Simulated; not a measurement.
Single-point calculation, with input and output: C₂H₅S (charge −1)

System: C₂H₅S, charge −1, SMILES [CH2-]SC.
Method: RKS wB97M-V/def2-TZVPPD.

The geometry is a minimum found at another level. The geometry comes from this level: PBE0-D4/def2-TZVPD.

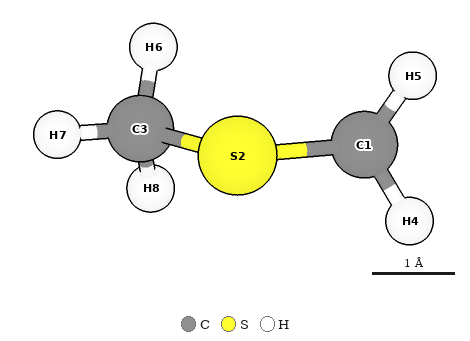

The structure as given in the input (ball-and-stick view, seen at a tilt; atoms are numbered from 1 in the order of the input). Bond lengths as drawn: C–H 1.09 to 1.10 Å and C–S 1.73 to 1.83 Å.

Input file
```yaml
crystal:
  periodic: [false, false, false]
  atoms:
    - {symbol: C, position_ang: [-1.021796, 0.929592, -0.691647]}
    - {symbol: S, position_ang: [0.554376, 0.237356, -0.850081]}
    - {symbol: C, position_ang: [0.773283, -0.783603, 0.655689]}
    - {symbol: H, position_ang: [-1.744565, 0.573364, -1.427148]}
    - {symbol: H, position_ang: [-1.025417, 2.012110, -0.555309]}
    - {symbol: H, position_ang: [0.701548, -0.156569, 1.549905]}
    - {symbol: H, position_ang: [1.764483, -1.257535, 0.615209]}
    - {symbol: H, position_ang: [-0.001913, -1.554715, 0.703374]}
basis:
  gaussian: {orbitals: "def2-TZVPPD.json"}
total_charge: -1
hamiltonian: {xc: {name: wB97M-V}}
```

Hardware: 2 threads of Arm Neoverse V1, 23 GiB of memory available, shared host.

Launched with:
```bash
dft run in.yaml --threads 2 --pin off --events-out ev --progress --plain --max-ram 4352MiB
```

The program's output
```
Functional definition: wB97M-V
  name "wB97M-V"
  cite "Mardirossian & Head-Gordon, J. Chem. Phys. 144, 214110 (2016) doi:10.1063/1.4952647"
  cite "Becke, J. Chem. Phys. 107, 8554 (1997) doi:10.1063/1.475007"
  cite "Vydrov & Van Voorhis, J. Chem. Phys. 133, 244103 (2010) doi:10.1063/1.3521275"
  # Of w^i u^j: cxij and so on, Table III.
  parameter omega = 0.3/bohr
  parameter cx = 0.15
  parameter cx01 = 1.007
  parameter cx10 = 0.259
  parameter css00 = 0.443
  parameter css04 = -1.437
  parameter css10 = -4.535
  parameter css20 = -3.390
  parameter css43 = 4.278
  parameter cos00 = 1.000
  parameter cos10 = 1.358
  parameter cos20 = 2.924
  parameter cos21 = -8.812
  parameter cos60 = -1.390
  parameter cos61 = 9.142
  parameter b = 6.0
  parameter c = 0.01
  gx(w, u) = 1 - cx + cx01*u + cx10*w
  gss(w, u) = css00 + css04*u^4 + css10*w + css20*w^2 + css43*w^4*u^3
  gos(w, u) = cos00 + cos10*w + (cos20 + cos21*u)*w^2 + (cos60 + cos61*u)*w^6
  exchange = spin_sum(e_x_unif_sr(omega)*gx(b97_w, b97_u_x)) + cx*exact_x_sr(omega) + exact_x_lr(omega)
  correlation = spin_sum(e_c_pw_mod_same_spin*gss(b97_w, b97_u_same))
      + integral(e_c_pw_mod_opposite_spin*gos(b97_w_opposite, b97_u_opposite)) + vv10(b, c)
961 factors; their error is unknown
282 factors; integrals over basis functions are off by at most 3.2e-5 eV
mean field evaluation 1: about -12986.8793 eV, gradient 3.0e1 eV
mean field evaluation 2: about -12987.3343 eV, gradient 2.7e1 eV
mean field evaluation 4: about -12989.0841 eV, gradient 1.2e0 eV
mean field evaluation 8: about -12989.0996 eV, gradient 5.5e-2 eV
mean field evaluation 16: about -12989.0942 eV, gradient 1.1e-4 eV
mean field -12989.09420544 eV, -477.3404077258 hartree, gradient 3.9e-5 eV, S^2 0.000000; 0 other end points of the search recorded, 0 dependent functions left out
reference -12989.09427475 eV, -477.3404102728 hartree; 17, 17 occupied and 193, 193 virtual orbitals, 961 factors
Total energy: -12989.09427475 eV, -477.3404102728 hartree
```

Summary

- outcome: converged
- total energy: −12989.0943 eV
- SCF solution under orbital rotations: stable
- wall time: 12 s (CPU time 22 s)
- peak memory: 0.55 GiB
